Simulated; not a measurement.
# Preparing AlN (P6_3mc) as a host crystal, part 2 of 3

Aim: the runs on the perfect crystal AlN (P6_3mc) that a defect calculation needs first.

Plane-wave PAW DFT, r2SCAN; relaxation of the defect-free supercell in its symmetry; PAW set soft_1 (the session's first sound run).

So far: Starting point; Defect free supercell relaxed in its symmetry.

## (3) Defect free supercell relaxed from displaced atoms

This step: plane-wave PAW DFT, r2SCAN; relaxation of the defect-free supercell from random displacements, a test of the host's stability; PAW set soft_1.

File pristine.rattled/input.yaml:

```yaml
crystal:
  lattice:
    - [9.3195655359, 8.6e-08, 0.0]
    - [-4.6597828424, 8.0709804634, 0.0]
    - [0.0, 0.0, 9.956477719]
  atoms:
    - { symbol: Al, position: [0.2222222222, 0.1111111111, 0.2496016674] }
    - { symbol: Al, position: [0.1111111111, 0.2222222222, 0.4996016674] }
    - { symbol: "N", position: [0.2222222222, 0.1111111111, 0.4403983326] }
    - { symbol: "N", position: [0.1111111111, 0.2222222222, 0.1903983326] }
    - { symbol: Al, position: [0.2222222222, 0.1111111111, 0.7496016674] }
    - { symbol: Al, position: [0.1111111111, 0.2222222222, 0.9996016674] }
    - { symbol: "N", position: [0.2222222222, 0.1111111111, 0.9403983326] }
    - { symbol: "N", position: [0.1111111111, 0.2222222222, 0.6903983326] }
    - { symbol: Al, position: [0.2222222222, 0.4444444444, 0.2496016674] }
    - { symbol: Al, position: [0.1111111111, 0.5555555556, 0.4996016674] }
    - { symbol: "N", position: [0.2222222222, 0.4444444444, 0.4403983326] }
    - { symbol: "N", position: [0.1111111111, 0.5555555556, 0.1903983326] }
    - { symbol: Al, position: [0.2222222222, 0.4444444444, 0.7496016674] }
    - { symbol: Al, position: [0.1111111111, 0.5555555556, 0.9996016674] }
    - { symbol: "N", position: [0.2222222222, 0.4444444444, 0.9403983326] }
    - { symbol: "N", position: [0.1111111111, 0.5555555556, 0.6903983326] }
    - { symbol: Al, position: [0.2222222222, 0.7777777778, 0.2496016674] }
    - { symbol: Al, position: [0.1111111111, 0.8888888889, 0.4996016674] }
    - { symbol: "N", position: [0.2222222222, 0.7777777778, 0.4403983326] }
    - { symbol: "N", position: [0.1111111111, 0.8888888889, 0.1903983326] }
    - { symbol: Al, position: [0.2222222222, 0.7777777778, 0.7496016674] }
    - { symbol: Al, position: [0.1111111111, 0.8888888889, 0.9996016674] }
    - { symbol: "N", position: [0.2222222222, 0.7777777778, 0.9403983326] }
    - { symbol: "N", position: [0.1111111111, 0.8888888889, 0.6903983326] }
    - { symbol: Al, position: [0.5555555556, 0.1111111111, 0.2496016674] }
    - { symbol: Al, position: [0.4444444444, 0.2222222222, 0.4996016674] }
    - { symbol: "N", position: [0.5555555556, 0.1111111111, 0.4403983326] }
    - { symbol: "N", position: [0.4444444444, 0.2222222222, 0.1903983326] }
    - { symbol: Al, position: [0.5555555556, 0.1111111111, 0.7496016674] }
    - { symbol: Al, position: [0.4444444444, 0.2222222222, 0.9996016674] }
    - { symbol: "N", position: [0.5555555556, 0.1111111111, 0.9403983326] }
    - { symbol: "N", position: [0.4444444444, 0.2222222222, 0.6903983326] }
    - { symbol: Al, position: [0.5555555556, 0.4444444444, 0.2496016674] }
    - { symbol: Al, position: [0.4444444444, 0.5555555556, 0.4996016674] }
    - { symbol: "N", position: [0.5555555556, 0.4444444444, 0.4403983326] }
    - { symbol: "N", position: [0.4444444444, 0.5555555556, 0.1903983326] }
    - { symbol: Al, position: [0.5555555556, 0.4444444444, 0.7496016674] }
    - { symbol: Al, position: [0.4444444444, 0.5555555556, 0.9996016674] }
    - { symbol: "N", position: [0.5555555556, 0.4444444444, 0.9403983326] }
    - { symbol: "N", position: [0.4444444444, 0.5555555556, 0.6903983326] }
    - { symbol: Al, position: [0.5555555556, 0.7777777778, 0.2496016674] }
    - { symbol: Al, position: [0.4444444444, 0.8888888889, 0.4996016674] }
    - { symbol: "N", position: [0.5555555556, 0.7777777778, 0.4403983326] }
    - { symbol: "N", position: [0.4444444444, 0.8888888889, 0.1903983326] }
    - { symbol: Al, position: [0.5555555556, 0.7777777778, 0.7496016674] }
    - { symbol: Al, position: [0.4444444444, 0.8888888889, 0.9996016674] }
    - { symbol: "N", position: [0.5555555556, 0.7777777778, 0.9403983326] }
    - { symbol: "N", position: [0.4444444444, 0.8888888889, 0.6903983326] }
    - { symbol: Al, position: [0.8888888889, 0.1111111111, 0.2496016674] }
    - { symbol: Al, position: [0.7777777778, 0.2222222222, 0.4996016674] }
    - { symbol: "N", position: [0.8888888889, 0.1111111111, 0.4403983326] }
    - { symbol: "N", position: [0.7777777778, 0.2222222222, 0.1903983326] }
    - { symbol: Al, position: [0.8888888889, 0.1111111111, 0.7496016674] }
    - { symbol: Al, position: [0.7777777778, 0.2222222222, 0.9996016674] }
    - { symbol: "N", position: [0.8888888889, 0.1111111111, 0.9403983326] }
    - { symbol: "N", position: [0.7777777778, 0.2222222222, 0.6903983326] }
    - { symbol: Al, position: [0.8888888889, 0.4444444444, 0.2496016674] }
    - { symbol: Al, position: [0.7777777778, 0.5555555556, 0.4996016674] }
    - { symbol: "N", position: [0.8888888889, 0.4444444444, 0.4403983326] }
    - { symbol: "N", position: [0.7777777778, 0.5555555556, 0.1903983326] }
    - { symbol: Al, position: [0.8888888889, 0.4444444444, 0.7496016674] }
    - { symbol: Al, position: [0.7777777778, 0.5555555556, 0.9996016674] }
    - { symbol: "N", position: [0.8888888889, 0.4444444444, 0.9403983326] }
    - { symbol: "N", position: [0.7777777778, 0.5555555556, 0.6903983326] }
    - { symbol: Al, position: [0.8888888889, 0.7777777778, 0.2496016674] }
    - { symbol: Al, position: [0.7777777778, 0.8888888889, 0.4996016674] }
    - { symbol: "N", position: [0.8888888889, 0.7777777778, 0.4403983326] }
    - { symbol: "N", position: [0.7777777778, 0.8888888889, 0.1903983326] }
    - { symbol: Al, position: [0.8888888889, 0.7777777778, 0.7496016674] }
    - { symbol: Al, position: [0.7777777778, 0.8888888889, 0.9996016674] }
    - { symbol: "N", position: [0.8888888889, 0.7777777778, 0.9403983326] }
    - { symbol: "N", position: [0.7777777778, 0.8888888889, 0.6903983326] }
basis:
  ecutwfc: 500
  xc_grid: 2
hamiltonian:
  xc: r2scan
  pseudopotentials: { kind: paw, paw: { folder: soft_1 } }
kpoints:
  mp_grid: { grid: [1, 1, 1] }
scf:
  occupations: { method: fermi_dirac, width: 0.01 }
  max_iter: 100
  lower_state_search: "off"
output:
  forces: true
relax:
  f_tol: 0.015
  max_steps: 120
  random_displacement: { amplitude: 0.06, seed: 8947 }
checkpoint:
  write: "../pristine.rattled.run"
  compress: false
  write_wavefunctions: false
  write_every: 100000
```

The run is started by

```console
> dft run input.yaml --threads 8 --pin off --max-ram 18841MiB --backend cpu --events-out ev --progress --plain --runs-dir out
```

Numbers of over 12 decimals in the logs are rounded to 6 here.

Log:

```text
[...]
Crystal: 72 atoms, lattice volume = 748.907 Å³
Basis set: ecut = 500 eV, 18913 PW (Γ), exchange–correlation on 144×144×150 points (8 copies of the dense FFT grid, shifted against one another)
Bands: 216, of which v1, the nominal top of the filled ones, is band 144 counted from 1 (143 counted from 0)
Symmetry: 1 space group operations
k-points: 1
[...]
SCF iter   1: F=-33344.608536 eV  HF=-33458.967686 eV  |F-HF|=1.14e2  |Δ(HF+E_count)|=         —  Δρ=1.38e-1  dr2=1.75e2  dr2_τ=2.03e1  ethr=3.10e-3  ⟨swp⟩=6.0  Hψ=860  notcnv=0  defer=41
[...]
SCF iter   8: F=-33419.820235 eV  HF=-33419.820237 eV  |F-HF|=2.23e-6  |Δ(HF+E_count)|=   1.51e-6  Δρ=2.13e-5  dr2=3.16e-6  dr2_τ=4.78e-7  ethr=1.95e-9  ⟨swp⟩=4.0  Hψ=470  notcnv=0
SCF 1 converged in 8 iterations: F = -33419.820235 eV  dr2 = 3.16e-6
[...]
relax step   1: F+E_penalty+E_count = -33419.82023515 eV  Δ(F+E_penalty+E_count) = +0.000e0 eV  max|allowed force component| = 2.592e0 eV/Å  Δτ_max = 0.0000 Å  (8 SCF iters, dr2 threshold 5.63e-6 eV, accepted)
[...]
relax step   2: F+E_penalty+E_count = -33421.72605769 eV  Δ(F+E_penalty+E_count) = -1.906e0 eV  max|allowed force component| = 1.282e0 eV/Å  Δτ_max = 0.0556 Å  (6 SCF iters, dr2 threshold 1.00e-4 eV, accepted)
relax step   3: F+E_penalty+E_count = -33422.47661716 eV  Δ(F+E_penalty+E_count) = -7.506e-1 eV  max|allowed force component| = 1.914e-2 eV/Å  Δτ_max = 0.0428 Å  (6 SCF iters, dr2 threshold 1.00e-4 eV, accepted)
relax step   4: F+E_penalty+E_count = -33422.47661778 eV  Δ(F+E_penalty+E_count) = -6.270e-7 eV  max|allowed force component| = 1.922e-2 eV/Å  Δτ_max = 0.0000 Å  (3 SCF iters, accepted)
relax step   5: F+E_penalty+E_count = -33422.47673793 eV  Δ(F+E_penalty+E_count) = -1.201e-4 eV  max|allowed force component| = 1.791e-3 eV/Å  Δτ_max = 0.0012 Å  (4 SCF iters, accepted)
SCF iter   1: F=-33422.476739 eV  HF=-33422.476739 eV  |F-HF|=2.12e-7  |Δ(HF+E_count)|=         —  Δρ=9.16e-6  dr2=5.82e-7  dr2_τ=7.11e-7  ethr=1.78e-9  ⟨swp⟩=3.0  Hψ=355  notcnv=0  defer=13
[...]
SCF iter   3: F=-33422.476739 eV  HF=-33422.476739 eV  |F-HF|=7.87e-9  |Δ(HF+E_count)|=   7.28e-9  Δρ=1.62e-6  dr2=2.70e-8  dr2_τ=2.48e-9  ethr=3.47e-11  ⟨swp⟩=3.0  Hψ=458  notcnv=0
SCF 6 converged in 3 iterations: F = -33422.476739 eV  dr2 = 2.70e-8
relax step   6: F+E_penalty+E_count = -33422.47673940 eV  Δ(F+E_penalty+E_count) = -1.477e-6 eV  max|allowed force component| = 5.419e-4 eV/Å  Δτ_max = 0.0001 Å  (3 SCF iters, accepted)
[...]
SCF iter   2: F=-33422.476739 eV  HF=-33422.476739 eV  |F-HF|=3.16e-9  |Δ(HF+E_count)|=   1.85e-9  Δρ=8.83e-7  dr2=1.07e-8  dr2_τ=1.98e-10  ethr=9.37e-12  ⟨swp⟩=2.0  Hψ=364  notcnv=0
SCF 7 converged in 2 iterations: F = -33422.476739 eV  dr2 = 1.07e-8
SCF converged after 2 iterations
Free energy (F): -33422.476739 eV
[...]
Internal energy: -33422.476739 eV  (E = F + TS)
E sigma→0 (E₀):  -33422.476739 eV
Fermi energy:    9.409878 eV
[...]
--- Forces (eV/Å), atoms counted from 1 ---
  atom   1  Al    -0.00004466    -0.00014057    -0.00039845
  atom   2  Al     0.00015471    -0.00014828     0.00036227
  atom   3  N      0.00013534    -0.00013281     0.00001756
  atom   4  N      0.00003236    -0.00015359     0.00021449
  atom   5  Al    -0.00002037    -0.00014813    -0.00052391
  atom   6  Al    -0.00002525    -0.00013021     0.00051432
  atom   7  N      0.00010006    -0.00017355     0.00006752
  atom   8  N      0.00007251    -0.00016789     0.00016969
  atom   9  Al     0.00005180    -0.00020028    -0.00042775
  atom  10  Al     0.00017269    -0.00005910     0.00026768
  atom  11  N      0.00010518    -0.00006291    -0.00008572
  atom  12  N      0.00003646    -0.00010184     0.00012705
  atom  13  Al     0.00013173    -0.00021074    -0.00045476
  atom  14  Al     0.00004108    -0.00022427     0.00050529
  atom  15  N      0.00010372    -0.00003975    -0.00002624
  atom  16  N      0.00005394    -0.00011083     0.00018090
  atom  17  Al    -0.00009075    -0.00016218    -0.00035841
  atom  18  Al     0.00007567    -0.00004150     0.00035204
  atom  19  N      0.00012635    -0.00007705    -0.00008939
  atom  20  N      0.00010333    -0.00015857     0.00011470
  atom  21  Al     0.00001510    -0.00005876    -0.00053267
  atom  22  Al    -0.00003898    -0.00008464     0.00053509
  atom  23  N      0.00015068    -0.00012247    -0.00001902
  atom  24  N      0.00008577    -0.00008709     0.00015014
  atom  25  Al     0.00012769    -0.00005998    -0.00038260
  atom  26  Al    -0.00006967    -0.00006351     0.00037847
  atom  27  N      0.00010544    -0.00015222    -0.00008916
  atom  28  N      0.00013205    -0.00015411     0.00018715
  atom  29  Al     0.00009674    -0.00006832    -0.00044089
  atom  30  Al     0.00013151    -0.00012368     0.00040738
  atom  31  N      0.00003013    -0.00017344    -0.00005918
  atom  32  N      0.00013732    -0.00011513     0.00015513
  atom  33  Al     0.00013905    -0.00004772    -0.00034545
  atom  34  Al     0.00012789    -0.00016946     0.00042298
  atom  35  N      0.00002732    -0.00012466    -0.00004767
  atom  36  N      0.00004210    -0.00007756     0.00015504
  atom  37  Al     0.00016922    -0.00005569    -0.00046476
  atom  38  Al     0.00002188    -0.00009205     0.00040537
  atom  39  N      0.00005765    -0.00010179    -0.00003413
  atom  40  N      0.00015456    -0.00004881     0.00016044
[...]
atom  61  Al     0.00004648    -0.00010692    -0.00042549
  atom  62  Al     0.00016121    -0.00007388     0.00053263
  atom  63  N      0.00011145    -0.00006997    -0.00002398
  atom  64  N      0.00005902    -0.00013665     0.00011014
  atom  65  Al     0.00011080    -0.00010840    -0.00040666
  atom  66  Al     0.00019357    -0.00009124     0.00039618
  atom  67  N      0.00008142    -0.00011415    -0.00001182
  atom  68  N      0.00008402    -0.00007292     0.00010469
  atom  69  Al     0.00005428    -0.00007715    -0.00050060
  atom  70  Al     0.00010580     0.00002954     0.00047652
  atom  71  N      0.00005779    -0.00009488    -0.00006124
  atom  72  N      0.00011458    -0.00013774     0.00008736
  max |Σ_I F_I| component: 7.90e-3 eV/Å
--- Relaxed structure (6 steps of the walk, 6 accepted, 0 SCFs on fresh bases) ---
  F+E_penalty+E_count = -33422.47673940 eV   max|allowed force component| = 5.419e-4 eV/Å
  atoms:
    - { symbol: Al, position: [0.222116, 0.111698, 0.249604] }
    - { symbol: Al, position: [0.111005, 0.222810, 0.499586] }
    - { symbol: N, position: [0.222116, 0.111698, 0.440932] }
    - { symbol: N, position: [0.111006, 0.222808, 0.190926] }
    - { symbol: Al, position: [0.222116, 0.111697, 0.749604] }
    - { symbol: Al, position: [0.111006, 0.222810, 0.999584] }
    - { symbol: N, position: [0.222117, 0.111698, 0.940932] }
    - { symbol: N, position: [0.111005, 0.222808, 0.690927] }
    - { symbol: Al, position: [0.222116, 0.445031, 0.249604] }
    - { symbol: Al, position: [0.111004, 0.556143, 0.499586] }
    - { symbol: N, position: [0.222116, 0.445031, 0.440933] }
    - { symbol: N, position: [0.111005, 0.556141, 0.190927] }
    - { symbol: Al, position: [0.222115, 0.445031, 0.749604] }
    - { symbol: Al, position: [0.111006, 0.556144, 0.999585] }
    - { symbol: N, position: [0.222116, 0.445031, 0.940932] }
    - { symbol: N, position: [0.111004, 0.556141, 0.690927] }
    - { symbol: Al, position: [0.222117, 0.778364, 0.249604] }
    - { symbol: Al, position: [0.111005, 0.889476, 0.499585] }
    - { symbol: N, position: [0.222116, 0.778364, 0.440933] }
    - { symbol: N, position: [0.111006, 0.889475, 0.190926] }
    - { symbol: Al, position: [0.222116, 0.778364, 0.749604] }
    - { symbol: Al, position: [0.111006, 0.889477, 0.999584] }
    - { symbol: N, position: [0.222116, 0.778365, 0.940932] }
    - { symbol: N, position: [0.111005, 0.889474, 0.690927] }
    - { symbol: Al, position: [0.555449, 0.111697, 0.249603] }
    - { symbol: Al, position: [0.444339, 0.222810, 0.499585] }
    - { symbol: N, position: [0.555449, 0.111698, 0.440932] }
    - { symbol: N, position: [0.444338, 0.222808, 0.190926] }
    - { symbol: Al, position: [0.555448, 0.111697, 0.749604] }
    - { symbol: Al, position: [0.444338, 0.222810, 0.999585] }
    - { symbol: N, position: [0.555450, 0.111698, 0.940933] }
    - { symbol: N, position: [0.444338, 0.222807, 0.690926] }
    - { symbol: Al, position: [0.555449, 0.445030, 0.249604] }
    - { symbol: Al, position: [0.444338, 0.556143, 0.499585] }
    - { symbol: N, position: [0.555449, 0.445031, 0.440933] }
    - { symbol: N, position: [0.444339, 0.556141, 0.190927] }
    - { symbol: Al, position: [0.555448, 0.445030, 0.749604] }
    - { symbol: Al, position: [0.444339, 0.556143, 0.999585] }
    - { symbol: N, position: [0.555449, 0.445031, 0.940932] }
    - { symbol: N, position: [0.444337, 0.556140, 0.690926] }
    - { symbol: Al, position: [0.555449, 0.778364, 0.249604] }
    - { symbol: Al, position: [0.444339, 0.889477, 0.499586] }
    - { symbol: N, position: [0.555449, 0.778365, 0.440934] }
    - { symbol: N, position: [0.444338, 0.889474, 0.190926] }
    - { symbol: Al, position: [0.555448, 0.778363, 0.749604] }
    - { symbol: Al, position: [0.444338, 0.889476, 0.999585] }
    - { symbol: N, position: [0.555450, 0.778364, 0.940933] }
    - { symbol: N, position: [0.444338, 0.889474, 0.690927] }
    - { symbol: Al, position: [0.888782, 0.111697, 0.249604] }
    - { symbol: Al, position: [0.777671, 0.222810, 0.499586] }
    - { symbol: N, position: [0.888783, 0.111698, 0.440933] }
    - { symbol: N, position: [0.777672, 0.222808, 0.190927] }
    - { symbol: Al, position: [0.888782, 0.111698, 0.749604] }
    - { symbol: Al, position: [0.777672, 0.222811, 0.999585] }
    - { symbol: N, position: [0.888783, 0.111698, 0.940932] }
    - { symbol: N, position: [0.777671, 0.222807, 0.690927] }
    - { symbol: Al, position: [0.888783, 0.445031, 0.249604] }
    - { symbol: Al, position: [0.777671, 0.556143, 0.499586] }
    - { symbol: N, position: [0.888783, 0.445031, 0.440934] }
    - { symbol: N, position: [0.777671, 0.556141, 0.190926] }
    - { symbol: Al, position: [0.888782, 0.445031, 0.749604] }
    - { symbol: Al, position: [0.777671, 0.556143, 0.999585] }
    - { symbol: N, position: [0.888783, 0.445031, 0.940932] }
    - { symbol: N, position: [0.777671, 0.556141, 0.690927] }
    - { symbol: Al, position: [0.888783, 0.778364, 0.249604] }
    - { symbol: Al, position: [0.777671, 0.889477, 0.499586] }
    - { symbol: N, position: [0.888782, 0.778364, 0.440933] }
    - { symbol: N, position: [0.777671, 0.889474, 0.190927] }
    - { symbol: Al, position: [0.888782, 0.778364, 0.749605] }
    - { symbol: Al, position: [0.777672, 0.889476, 0.999585] }
    - { symbol: N, position: [0.888783, 0.778364, 0.940933] }
    - { symbol: N, position: [0.777671, 0.889474, 0.690927] }
```

Run time: 19 s. Hardware: 8 threads of Arm Neoverse V2, shared host; peak memory 1.1 GiB.

Relaxation path:

| step | energy less that of the first step (eV) | largest force component (eV/Å) |
| --- | --- | --- |
| 1 | 0.0000 | 2.5924 |
| 2 | -1.9058 | 1.2819 |
| 3 | -2.6564 | 0.0191 |
| 4 | -2.6564 | 0.0192 |
| 5 | -2.6565 | 0.0018 |
| 6 | -2.6565 | 0.0005 |

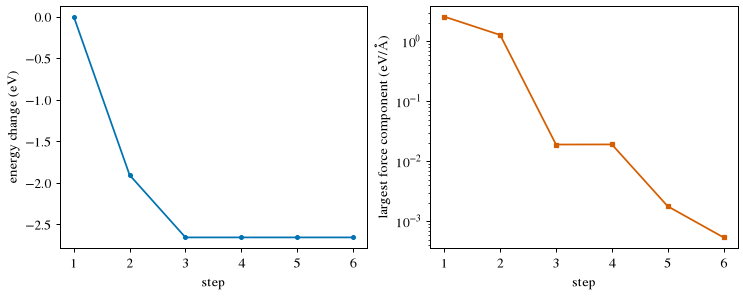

Energy and largest force along the relaxation.

The relaxation ends 37 meV an atom lower than the displaced start, with a largest force component of 5.4e-4 eV/Å.

## (4) Host on a dense mesh

This step: plane-wave PAW DFT, r2SCAN; single point of the defect-free host, a test of the k-point sampling; PAW set soft_1.

System of this step: AlN (P6_3mc). It takes space group P6_3mc (No. 186, hexagonal). The conventional cell has a = 3.107 Å, b = 3.107 Å, c = 4.978 Å, α = 90.00°, β = 90.00°, γ = 120.00°. Nearest to Al lie 4 N at 1.89 to 1.90 Å. N has 4 Al at 1.89 to 1.90 Å nearest. Farther neighbours and most contacts between anions are not listed.

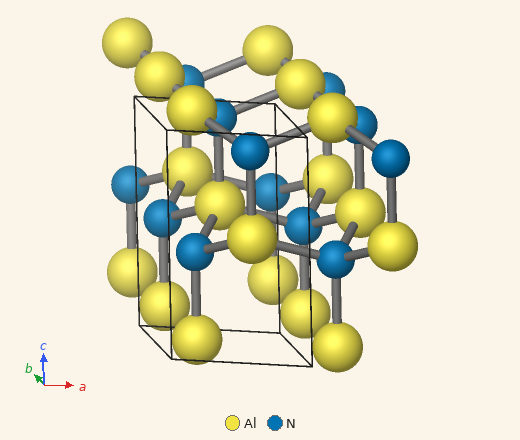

The cell of this step (aluminium yellow, nitrogen blue). 2×3×1 cells are drawn. Some periodic images of atoms are drawn too.

File dense/input.yaml:

```yaml
crystal:
  lattice:
    - [3.1065218453, 2.87e-08, 0.0]
    - [-1.5532609475, 2.6903268211, 0.0]
    - [0.0, 0.0, 4.9782388595]
  atoms:
    - { symbol: Al, position: [0.6666666667, 0.3333333333, 0.4992033348] }
    - { symbol: Al, position: [0.3333333333, 0.6666666667, 0.9992033348] }
    - { symbol: "N", position: [0.6666666667, 0.3333333333, 0.8807966652] }
    - { symbol: "N", position: [0.3333333333, 0.6666666667, 0.3807966652] }
basis:
  ecutwfc: 500
  xc_grid: 2
hamiltonian:
  xc: r2scan
  pseudopotentials: { kind: paw, paw: { folder: soft_1 } }
kpoints:
  mp_grid: { grid: [10, 10, 6] }
scf:
  occupations: { method: fermi_dirac, width: 0.01 }
  max_iter: 100
  lower_state_search: "off"
checkpoint:
  write: "../dense.run"
  compress: false
  write_wavefunctions: false
  write_every: 100000
```

Log:

```text
[...]
Crystal: 4 atoms, lattice volume = 41.606 Å³
Basis set: ecut = 500 eV, 1087 PW (Γ), exchange–correlation on 48×48×80 points (8 copies of the dense FFT grid, shifted against one another)
Bands: 12, of which v1, the nominal top of the filled ones, is band 8 counted from 1 (7 counted from 0)
Symmetry: 12 space group operations
[...]
k-points: 56 of 600 (time reversal used)
[...]
SCF iter   1: F=-1852.956675 eV  HF=-1859.030775 eV  |F-HF|=6.07e0  |Δ(HF+E_count)|=         —  Δρ=1.35e-1  dr2=9.34e0  dr2_τ=1.09e0  ethr=3.10e-3  ⟨swp⟩=6.1  Hψ=4628  notcnv=0
[...]
SCF iter   7: F=-1856.972709 eV  HF=-1856.972709 eV  |F-HF|=2.22e-9  |Δ(HF+E_count)|=   5.67e-8  Δρ=2.88e-6  dr2=2.52e-9  dr2_τ=1.52e-10  ethr=4.79e-10  ⟨swp⟩=1.0  Hψ=1934  notcnv=0
SCF 1 converged in 7 iterations: F = -1856.972709 eV  dr2 = 2.52e-9
[...]
SCF converged after 7 iterations
Free energy (F): -1856.972709 eV
[...]
Internal energy: -1856.972709 eV  (E = F + TS)
E sigma→0 (E₀):  -1856.972709 eV
Fermi energy:    9.359862 eV
[...]
```

It took 1.4 s on 8 threads; peak memory 0.37 GiB; 6.2 s of CPU time.

(Continued in part 3 of 3.)

[Logs are printed without paths, hosts, clocks, repeated set-up lines and the standing remarks that a program may print on its own settings, such as how far it seeks lower states.]

[Hosts, paths, dates, database ids (printed as entryN), source tags and the programs' standing remarks are cut or masked in the printed files.]

[Runs of the host that timed out are not shown.]

[For some hosts the program warned that the k-mesh of the response run may be too coarse for force constants and the static dielectric constant; such warnings are not always shown.]
